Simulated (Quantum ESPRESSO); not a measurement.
## BAs: band edges against volume

How do the gap and the masses of BAs follow its volume? The cell was relaxed beforehand at this level; its volume lies 0.2 % over that of the starting entry.

Method: DFT PBEsol, scalar-relativistic, plane waves, GBRV ultrasoft pseudopotentials, in Quantum ESPRESSO 7.5.

### Step 1. Set-up

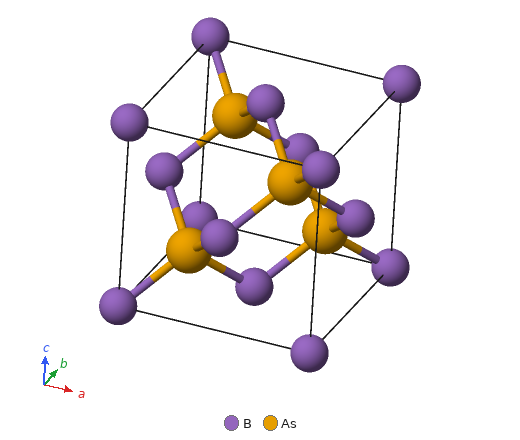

Start, viewed from a free direction; boron purple, arsenic orange. This picture shows the conventional cell, with its axes. Bonds to atoms that aren't drawn are left out. Some periodic images of atoms are drawn too.

Coordinates:

```cif
data_structure
_symmetry_space_group_name_H-M 'F-43m'
_symmetry_Int_Tables_number 216
_cell_length_a 4.7805
_cell_length_b 4.7805
_cell_length_c 4.7805
_cell_angle_alpha 90.000
_cell_angle_beta 90.000
_cell_angle_gamma 90.000
_cell_volume 109.25
loop_
_atom_site_label
_atom_site_type_symbol
_atom_site_symmetry_multiplicity
_atom_site_Wyckoff_symbol
_atom_site_fract_x
_atom_site_fract_y
_atom_site_fract_z
_atom_site_occupancy
B1 B 4 a 0.00000 0.00000 0.00000 1
As1 As 4 c 0.25000 0.25000 0.25000 1
```

### Step 2. Ground state

The ground state of the cell from which the strained cells are made.

Contents of scf.in:

```
&control
   calculation = 'scf'
   prefix = 'x'
   outdir = './tmp'
   pseudo_dir = './pseudo'
   tprnfor = .true.
   tstress = .true.
/
&system
   ibrav = 0
   nat = 2
   ntyp = 2
   ecutwfc = 40.0
   ecutrho = 240.0
   occupations = 'fixed'
   nbnd = 6
/
&electrons
   conv_thr = 1.0d-12
   mixing_beta = 0.7
   electron_maxstep = 100
/
ATOMIC_SPECIES
 B      10.8100  B.upf
 As     74.9216  As.upf
CELL_PARAMETERS angstrom
     0.000000000    2.390251162    2.390251162
     2.390251162    0.000000000    2.390251162
     2.390251162    2.390251162    0.000000000
ATOMIC_POSITIONS crystal
 B      0.000000000   0.000000000   0.000000000
 As     0.750000000   0.750000000   0.750000000
K_POINTS automatic
 8 8 8 0 0 0
```

On the command line:

```
$ OMP_NUM_THREADS=1 mpirun -n 3 pw.x -nk 3 -in scf.in > scf.out
```

The program printed:

```text
Program PWSCF v.7.5

     This program is part of the open-source Quantum ESPRESSO suite
     for quantum simulation of materials; please cite
         "P. Giannozzi et al., J. Phys.:Condens. Matter 21 395502 (2009);
         "P. Giannozzi et al., J. Phys.:Condens. Matter 29 465901 (2017);
         "P. Giannozzi et al., J. Chem. Phys. 152 154105 (2020);
     in publications or presentations arising from this work. More details at

     Message from routine setup:
[...]
Total force =     0.000000     Total SCF correction =     0.000000

     Computing stress (Cartesian axis) and pressure

          total   stress  (Ry/bohr**3)                   (kbar)     P=        0.01
[...]
0.00000000   0.00000009  -0.00000000            0.00        0.01       -0.00
  -0.00000000  -0.00000000   0.00000009           -0.00       -0.00        0.01

     Writing all to output data dir ./tmp/x.save/ :
     XML data file, charge density, pseudopotentials, collected wavefunctions

   JOB DONE.
[key lines of the parts left out:]
!    total energy              =     -46.34269360 Ry
convergence has been achieved in  13 iterations
```

It took 2.9 s on 3 MPI ranks of Intel Xeon at 2.80GHz (Skylake/Cascade Lake), shared host; peak memory 0.08 GiB.

This step gave:

```yaml
free_energy: -630.5245 eV
energy_per_atom: -315.2622 eV
volume_per_atom: 13.66 Å³
pressure: 0.001 GPa
gap_on_the_ground_state_mesh: 1.098 eV
```

At this level the gap is 1.10 eV on the k-mesh of the self-consistent run, which can miss the band edges.

### Step 3. Cell, V/V0 = 1

The unstrained member of the series.

scf.in: that of step 2 with these lines changed.

```diff
@@ -14,7 +14,8 @@
    ecutrho = 240.0
-   occupations = 'fixed'
-   nbnd = 6
+   occupations = 'smearing'
+   smearing = 'gaussian'
+   degauss = 0.001
 /
 &electrons
-   conv_thr = 1.0d-12
+   conv_thr = 1.0d-10
    mixing_beta = 0.7
```

The program printed:

```text
[banner, memory and clock lines left out]
Program PWSCF v.7.5

     Message from routine setup:
     using ibrav=0 with symmetry is DISCOURAGED, use correct ibrav instead

     G-vector sticks info

     bravais-lattice index     =            0
     lattice parameter (alat)  =       6.3879  a.u.
     unit-cell volume          =     184.3135 (a.u.)^3
     number of atoms/cell      =            2
     number of atomic types    =            2
[...]
Total force =     0.000000     Total SCF correction =     0.000000

     Computing stress (Cartesian axis) and pressure

          total   stress  (Ry/bohr**3)                   (kbar)     P=        0.01
   0.00000009  -0.00000000  -0.00000000            0.01       -0.00       -0.00
  -0.00000000   0.00000009   0.00000000           -0.00        0.01        0.00
  -0.00000000   0.00000000   0.00000009           -0.00        0.00        0.01

     XML data file, charge density, pseudopotentials, collected wavefunctions
[key lines of the parts left out:]
!    total energy              =     -46.34269360 Ry
the Fermi energy is     9.0542 ev
convergence has been achieved in   8 iterations
```

Elapsed: 2.6 s, on 3 MPI ranks; peak memory 0.08 GiB; 7.2 s of CPU time.

The pressure is 0.00 GPa.

The run ends at a pressure of 0.00 GPa.

### Step 4. Band edges, V/V0 = 1

Central differences along 13 directions give the curvature at each extremum. Two step lengths are used, which the caption names.

Contents of bands.in:

```
&control
  verbosity = 'high'
   calculation = 'bands'
   prefix = 'x'
   outdir = './tmp'
   pseudo_dir = './pseudo'
/
&system
  nbnd = 12
   ibrav = 0
   nat = 2
   ntyp = 2
   ecutwfc = 40.0
   ecutrho = 240.0
   occupations = 'smearing'
   smearing = 'gaussian'
   degauss = 0.001
/
&electrons
  diago_full_acc = .true.
  diago_thr_init = 1.0d-9
   conv_thr = 1.0d-10
   mixing_beta = 0.7
   electron_maxstep = 100
/
ATOMIC_SPECIES
 B      10.8100  B.upf
 As     74.9216  As.upf
CELL_PARAMETERS angstrom
     0.000000000    2.390251162    2.390251162
     2.390251162    0.000000000    2.390251162
     2.390251162    2.390251162    0.000000000
ATOMIC_POSITIONS crystal
 B      0.000000000   0.000000000   0.000000000
 As     0.750000000   0.750000000   0.750000000
K_POINTS crystal
 106
   0.000000000  0.401954576  0.401954576 1
   0.000000000  0.417171387  0.417171387 1
   0.015216812  0.401954576  0.417171387 1
   0.015216812  0.417171387  0.401954576 1
   0.010759911  0.412714486  0.423474397 1
  -0.010759911  0.412714486  0.401954576 1
   0.010759911  0.423474397  0.412714486 1
  -0.010759911  0.401954576  0.412714486 1
      [... 98 more points cut here ...]
```

On the command line:

```
$ OMP_NUM_THREADS=1 mpirun -n 3 pw.x -nk 3 -in bands.in > bands.out
```

The program printed:

```text
[banner, memory and clock lines left out]
Program PWSCF v.7.5

     Atomic positions and unit cell read from directory:
     ./tmp/x.save/

     Message from routine setup:
     using ibrav=0 with symmetry is DISCOURAGED, use correct ibrav instead

     G-vector sticks info

     bravais-lattice index     =            0
     lattice parameter (alat)  =       6.3879  a.u.
     unit-cell volume          =     184.3135 (a.u.)^3
     number of atoms/cell      =            2
     number of atomic types    =            2
     number of electrons       =         8.00
[...]
21.0222  25.4340  25.9622  27.3818

          k = 0.5684 0.0215 0.0000 (   789 PWs)   bands (ev):

    -3.6067   1.1829   4.6459   4.6564   9.6438  10.6834  18.9261  18.9798
    20.8924  25.2577  25.6436  27.6386

          k = 0.5684 0.0000 0.0215 (   789 PWs)   bands (ev):

    -3.6067   1.1829   4.6459   4.6564   9.6438  10.6834  18.9261  18.9798
    20.8924  25.2577  25.6436  27.6386

     [... levels at further points cut ...]
          k = 0.0093-0.0093-0.0093 (   755 PWs)   bands (ev):

    -6.8795   8.5015   8.5280   8.5280  11.7997  11.7997  11.8013  13.2590
    17.9780  21.5620  21.5620  22.9436

     XML data file, pseudopotentials, collected wavefunctions
```

Wall time 6.8 s (3 MPI ranks); peak memory 0.08 GiB; 20 s of CPU time.

Principal masses from central differences at 0.008 and 0.03 1/Å; none where several bands meet, where no mass tensor could be fitted or where the gap at the point is too small for a parabola; 0.04 and 0.08 1/Å away from Γ, extrapolated to zero step, since the plane-wave count jumps with k. Band extrema:

```tsv
band	point	k1	k2	k3	valleys in the zone	degeneracy	E - E_VBM (eV)	direct gap there (eV)	m1 (m_e)	m2 (m_e)	m3 (m_e)	DOS mass of one valley (m_e)	conductivity mass (m_e)	non-parabolicity (1/eV)
conduction	Γ-X 0.80	0	0.402	0.402	6	1	1.081	4.951	0.21	0.21	1.08	0.363	0.287	-
valence	Γ	0	0	0	1	3	0	3.257	-	-	-	-	-	-
```

The gap is 1.081 eV. Spin–orbit coupling, left out, would remix the top valence bands.

### Step 5. Cell, V/V0 = 0.98

The volume is imposed; shape and ions relax where symmetry leaves them free.

The cell differs from the one that the last finished run ended in (a 3.380 → 3.358 Å, b 3.380 → 3.358 Å, c 3.380 → 3.358 Å).

scf.in: that of step 3 with these lines changed.

```diff
@@ -27,5 +27,5 @@
 CELL_PARAMETERS angstrom
-     0.000000000    2.390251162    2.390251162
-     2.390251162    0.000000000    2.390251162
-     2.390251162    2.390251162    0.000000000
+     0.000000000    2.374208725    2.374208725
+     2.374208725    0.000000000    2.374208725
+     2.374208725    2.374208725    0.000000000
 ATOMIC_POSITIONS crystal
```

On the command line:

```
$ OMP_NUM_THREADS=1 mpirun -n 3 pw.x -nk 3 -in scf.in > scf.out
```

The program printed:

```text
[banner, memory and clock lines left out]
Program PWSCF v.7.5

     Message from routine setup:
     using ibrav=0 with symmetry is DISCOURAGED, use correct ibrav instead

     G-vector sticks info

     bravais-lattice index     =            0
     lattice parameter (alat)  =       6.3450  a.u.
     unit-cell volume          =     180.6273 (a.u.)^3
     number of atoms/cell      =            2
     number of atomic types    =            2
[...]
Total force =     0.000000     Total SCF correction =     0.000000

     Computing stress (Cartesian axis) and pressure

          total   stress  (Ry/bohr**3)                   (kbar)     P=       29.71
   0.00020197  -0.00000000  -0.00000000           29.71       -0.00       -0.00
  -0.00000000   0.00020197  -0.00000000           -0.00       29.71       -0.00
  -0.00000000  -0.00000000   0.00020197           -0.00       -0.00       29.71

     XML data file, charge density, pseudopotentials, collected wavefunctions
[key lines of the parts left out:]
!    total energy              =     -46.34231183 Ry
the Fermi energy is     9.3704 ev
convergence has been achieved in   8 iterations
```

Run time: 2.5 s. Hardware: 3 MPI ranks; peak memory 0.16 GiB.

The pressure is 2.97 GPa.

The run ends at a pressure of 2.97 GPa.

### Step 6. Band edges, V/V0 = 0.98

Contents of bands.in:

```
&control
  verbosity = 'high'
   calculation = 'bands'
   prefix = 'x'
   outdir = './tmp'
   pseudo_dir = './pseudo'
/
&system
  nbnd = 12
   ibrav = 0
   nat = 2
   ntyp = 2
   ecutwfc = 40.0
   ecutrho = 240.0
   occupations = 'smearing'
   smearing = 'gaussian'
   degauss = 0.001
/
&electrons
  diago_full_acc = .true.
  diago_thr_init = 1.0d-9
   conv_thr = 1.0d-10
   mixing_beta = 0.7
   electron_maxstep = 100
/
ATOMIC_SPECIES
 B      10.8100  B.upf
 As     74.9216  As.upf
CELL_PARAMETERS angstrom
     0.000000000    2.374208725    2.374208725
     2.374208725    0.000000000    2.374208725
     2.374208725    2.374208725    0.000000000
ATOMIC_POSITIONS crystal
 B      0.000000000   0.000000000   0.000000000
 As     0.750000000   0.750000000   0.750000000
K_POINTS crystal
 106
   0.000000000  0.403016810  0.403016810 1
   0.000000000  0.418131492  0.418131492 1
   0.015114682  0.403016810  0.418131492 1
   0.015114682  0.418131492  0.403016810 1
   0.010687694  0.413704504  0.424392198 1
  -0.010687694  0.413704504  0.403016810 1
   0.010687694  0.424392198  0.413704504 1
  -0.010687694  0.403016810  0.413704504 1
      [... 98 more points cut here ...]
```

On the command line:

```
$ OMP_NUM_THREADS=1 mpirun -n 3 pw.x -nk 3 -in bands.in > bands.out
```

The program printed:

```text
[banner, memory and clock lines left out]
Program PWSCF v.7.5

     Atomic positions and unit cell read from directory:
     ./tmp/x.save/

     Message from routine setup:
     using ibrav=0 with symmetry is DISCOURAGED, use correct ibrav instead

     G-vector sticks info

     bravais-lattice index     =            0
     lattice parameter (alat)  =       6.3450  a.u.
     unit-cell volume          =     180.6273 (a.u.)^3
     number of atoms/cell      =            2
     number of atomic types    =            2
     number of electrons       =         8.00
[...]
21.4990  26.0326  26.4084  27.8506

          k = 0.5700 0.0214 0.0000 (   770 PWs)   bands (ev):

    -3.4313   1.3623   4.8350   4.8452   9.8978  10.9298  19.3909  19.4449
    21.3714  25.8498  26.0874  28.1107

          k = 0.5700-0.0000 0.0214 (   770 PWs)   bands (ev):

    -3.4313   1.3623   4.8350   4.8452   9.8978  10.9298  19.3909  19.4449
    21.3714  25.8498  26.0874  28.1107

     [... levels at further points cut ...]
          k = 0.0093-0.0093-0.0093 (   749 PWs)   bands (ev):

    -6.7910   8.7763   8.8025   8.8025  12.1006  12.1006  12.1028  13.7948
    18.3563  21.9246  21.9246  23.3058

     XML data file, pseudopotentials, collected wavefunctions
```

It took 6.8 s on 3 MPI ranks; peak memory 0.16 GiB; 19 s of CPU time.

Principal masses from central differences at 0.008 and 0.03 1/Å; none where several bands meet, where no mass tensor could be fitted or where the gap at the point is too small for a parabola; 0.04 and 0.08 1/Å away from Γ, extrapolated to zero step, since the plane-wave count jumps with k. Band extrema:

```tsv
band	point	k1	k2	k3	valleys in the zone	degeneracy	E - E_VBM (eV)	direct gap there (eV)	m1 (m_e)	m2 (m_e)	m3 (m_e)	DOS mass of one valley (m_e)	conductivity mass (m_e)	non-parabolicity (1/eV)
conduction	Γ-X 0.81	0	0.403	0.403	6	1	1.06	5.016	0.209	0.209	1.08	0.361	0.286	-
valence	Γ	0	0	0	1	3	0	3.284	-	-	-	-	-	-
```

The gap is 1.060 eV, -21 meV against the first member of the series.

### Step 7. Cell, V/V0 = 1.02

The cell differs from the one that the last finished run ended in (a 3.358 → 3.403 Å, b 3.358 → 3.403 Å, c 3.358 → 3.403 Å).

scf.in: that of step 5 with these lines changed.

```diff
@@ -27,5 +27,5 @@
 CELL_PARAMETERS angstrom
-     0.000000000    2.374208725    2.374208725
-     2.374208725    0.000000000    2.374208725
-     2.374208725    2.374208725    0.000000000
+     0.000000000    2.406081101    2.406081101
+     2.406081101    0.000000000    2.406081101
+     2.406081101    2.406081101    0.000000000
 ATOMIC_POSITIONS crystal
```

On the command line:

```
$ OMP_NUM_THREADS=1 mpirun -n 3 pw.x -nk 3 -in scf.in > scf.out
```

The program printed:

```text
[banner, memory and clock lines left out]
Program PWSCF v.7.5

     Message from routine setup:
     using ibrav=0 with symmetry is DISCOURAGED, use correct ibrav instead

     G-vector sticks info

     bravais-lattice index     =            0
     lattice parameter (alat)  =       6.4302  a.u.
     unit-cell volume          =     187.9998 (a.u.)^3
     number of atoms/cell      =            2
     number of atomic types    =            2
[...]
Total force =     0.000000     Total SCF correction =     0.000000

     Computing stress (Cartesian axis) and pressure

          total   stress  (Ry/bohr**3)                   (kbar)     P=      -26.80
  -0.00018221  -0.00000000  -0.00000000          -26.80       -0.00       -0.00
  -0.00000000  -0.00018221  -0.00000000           -0.00      -26.80       -0.00
  -0.00000000  -0.00000000  -0.00018221           -0.00       -0.00      -26.80

     XML data file, charge density, pseudopotentials, collected wavefunctions
[key lines of the parts left out:]
!    total energy              =     -46.34236462 Ry
the Fermi energy is     8.7489 ev
convergence has been achieved in   8 iterations
```

Run time: 2.6 s. Hardware: 3 MPI ranks; peak memory 0.16 GiB; 7.2 s of CPU time.

The pressure is -2.68 GPa.

The run ends at a pressure of -2.68 GPa.

### Step 8. Band edges, V/V0 = 1.02

Contents of bands.in:

```
&control
  verbosity = 'high'
   calculation = 'bands'
   prefix = 'x'
   outdir = './tmp'
   pseudo_dir = './pseudo'
/
&system
  nbnd = 12
   ibrav = 0
   nat = 2
   ntyp = 2
   ecutwfc = 40.0
   ecutrho = 240.0
   occupations = 'smearing'
   smearing = 'gaussian'
   degauss = 0.001
/
&electrons
  diago_full_acc = .true.
  diago_thr_init = 1.0d-9
   conv_thr = 1.0d-10
   mixing_beta = 0.7
   electron_maxstep = 100
/
ATOMIC_SPECIES
 B      10.8100  B.upf
 As     74.9216  As.upf
CELL_PARAMETERS angstrom
     0.000000000    2.406081101    2.406081101
     2.406081101    0.000000000    2.406081101
     2.406081101    2.406081101    0.000000000
ATOMIC_POSITIONS crystal
 B      0.000000000   0.000000000   0.000000000
 As     0.750000000   0.750000000   0.750000000
K_POINTS crystal
 106
   0.000000000  0.401318167  0.401318167 1
   0.000000000  0.416635755  0.416635755 1
   0.015317588  0.401318167  0.416635755 1
   0.015317588  0.416635755  0.401318167 1
   0.010831170  0.412149337  0.422980508 1
  -0.010831170  0.412149337  0.401318167 1
   0.010831170  0.422980508  0.412149337 1
  -0.010831170  0.401318167  0.412149337 1
      [... 98 more points cut here ...]
```

On the command line:

```
$ OMP_NUM_THREADS=1 mpirun -n 3 pw.x -nk 3 -in bands.in > bands.out
```

The program printed:

```text
[banner, memory and clock lines left out]
Program PWSCF v.7.5

     Atomic positions and unit cell read from directory:
     ./tmp/x.save/

     Message from routine setup:
     using ibrav=0 with symmetry is DISCOURAGED, use correct ibrav instead

     G-vector sticks info

     bravais-lattice index     =            0
     lattice parameter (alat)  =       6.4302  a.u.
     unit-cell volume          =     187.9998 (a.u.)^3
     number of atoms/cell      =            2
     number of atomic types    =            2
     number of electrons       =         8.00
[...]
20.5663  24.8627  25.5414  26.9225

          k = 0.5675 0.0217-0.0000 (   799 PWs)   bands (ev):

    -3.7704   1.0024   4.4622   4.4728   9.3990  10.4405  18.4844  18.5377
    20.4345  24.6934  25.2245  27.1760

          k = 0.5675 0.0000 0.0217 (   799 PWs)   bands (ev):

    -3.7704   1.0024   4.4622   4.4728   9.3990  10.4405  18.4844  18.5377
    20.4345  24.6934  25.2245  27.1760

     [... levels at further points cut ...]
          k = 0.0094-0.0094-0.0094 (   833 PWs)   bands (ev):

    -6.9649   8.2365   8.2635   8.2635  11.5099  11.5099  11.5109  12.7420
    17.6140  21.2116  21.2116  22.5937

     XML data file, pseudopotentials, collected wavefunctions
```

Elapsed: 7.2 s, on 3 MPI ranks; peak memory 0.16 GiB; 21 s of CPU time.

Principal masses from central differences at 0.008 and 0.03 1/Å; none where several bands meet, where no mass tensor could be fitted or where the gap at the point is too small for a parabola; 0.04 and 0.08 1/Å away from Γ, extrapolated to zero step, since the plane-wave count jumps with k. Band extrema:

```tsv
band	point	k1	k2	k3	valleys in the zone	degeneracy	E - E_VBM (eV)	direct gap there (eV)	m1 (m_e)	m2 (m_e)	m3 (m_e)	DOS mass of one valley (m_e)	conductivity mass (m_e)	non-parabolicity (1/eV)
conduction	Γ-X 0.80	0	0.4013	0.4013	6	1	1.101	4.89	0.211	0.211	1.08	0.364	0.289	-
valence	Γ	0	0	0	1	3	0	3.232	-	-	-	-	-	-
```

The gap is 1.101 eV, +20 meV against the first member of the series.

### Step 9. Cell, V/V0 = 0.96

The cell differs from the one that the last finished run ended in (a 3.403 → 3.335 Å, b 3.403 → 3.335 Å, c 3.403 → 3.335 Å).

scf.in: that of step 7 with these lines changed.

```diff
@@ -27,5 +27,5 @@
 CELL_PARAMETERS angstrom
-     0.000000000    2.406081101    2.406081101
-     2.406081101    0.000000000    2.406081101
-     2.406081101    2.406081101    0.000000000
+     0.000000000    2.357946511    2.357946511
+     2.357946511    0.000000000    2.357946511
+     2.357946511    2.357946511    0.000000000
 ATOMIC_POSITIONS crystal
```

On the command line:

```
$ OMP_NUM_THREADS=1 mpirun -n 3 pw.x -nk 3 -in scf.in > scf.out
```

The program printed:

```text
[banner, memory and clock lines left out]
Program PWSCF v.7.5

     Message from routine setup:
     using ibrav=0 with symmetry is DISCOURAGED, use correct ibrav instead

     G-vector sticks info

     bravais-lattice index     =            0
     lattice parameter (alat)  =       6.3016  a.u.
     unit-cell volume          =     176.9410 (a.u.)^3
     number of atoms/cell      =            2
     number of atomic types    =            2
[...]
Total force =     0.000000     Total SCF correction =     0.000000

     Computing stress (Cartesian axis) and pressure

          total   stress  (Ry/bohr**3)                   (kbar)     P=       62.61
   0.00042561   0.00000000   0.00000000           62.61        0.00        0.00
   0.00000000   0.00042561   0.00000000            0.00       62.61        0.00
   0.00000000   0.00000000   0.00042561            0.00        0.00       62.61

     XML data file, charge density, pseudopotentials, collected wavefunctions
[key lines of the parts left out:]
!    total energy              =     -46.34114590 Ry
the Fermi energy is     9.6982 ev
convergence has been achieved in   8 iterations
```

It took 2.6 s on 3 MPI ranks; peak memory 0.17 GiB; 7.2 s of CPU time.

The pressure is 6.26 GPa.

The run ends at a pressure of 6.26 GPa.

(Part 1 of 3 ends here.)

[Launcher and loader lines and one remark on files are left out of these logs.]

[Logs are printed without paths, hosts, clocks, repeated set-up lines and the standing remarks that a program may print on its own settings, such as how far it seeks lower states.]

[Hosts, paths, dates, database ids (printed as entryN), source tags and the programs' standing remarks are cut or masked in the printed files.]
